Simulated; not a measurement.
# How the lattice of PbS takes up heat

Galena (PbS), cubic, space group Fm3̄m (No. 225); a = 5.975 Å. The phonons behind the curve were computed with r²SCAN from displaced atoms in supercells that cover a 6 × 6 × 6 mesh of wavevectors, at the computed lattice constants.

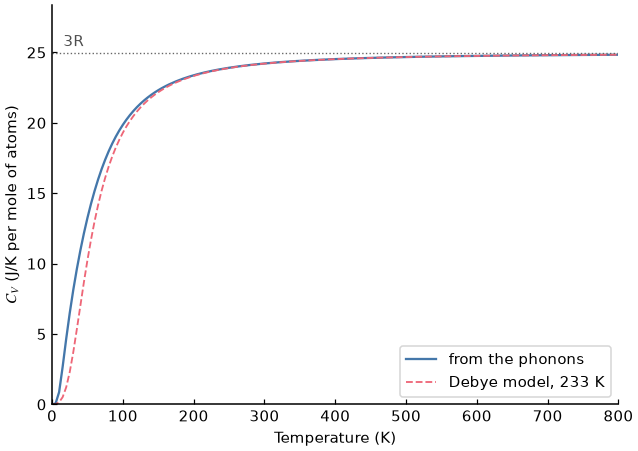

At 300 K the heat capacity is 24.2 J/K per mole of atoms, 97 % of the classical 3R = 24.9. Half of 3R is reached at 46 K and 90 % at 155 K. The highest phonon frequency is 238 cm⁻¹, which corresponds to 342 K: far below that temperature the stiffest modes are hardly excited. The dashed line is a Debye model with 233 K, taken from the second moment of the spectrum. It departs most near 30 K, where it is 4.4 J/K lower than the sum over the computed modes. The calculation is harmonic and at constant volume, so a measured heat capacity at constant pressure lies somewhat higher at high temperature.

The lowest polar modes of PbS at the zone centre depend strongly on volume, functional and k-points, so their values here are no measure of the real ones.

Run time: 2.6 min on 1 × NVIDIA GB200 (shared by up to 2 runs) with 18 threads of Arm Neoverse V2, shared host (finite-displacement phonons and thermal conductivity, r2SCAN, PbS, 2 atoms in the unit cell, k-mesh 6×6×6, cutoff 500 eV, q-mesh 6×6×6, third-order supercell 3×3×3, dense mesh 17×17×17).
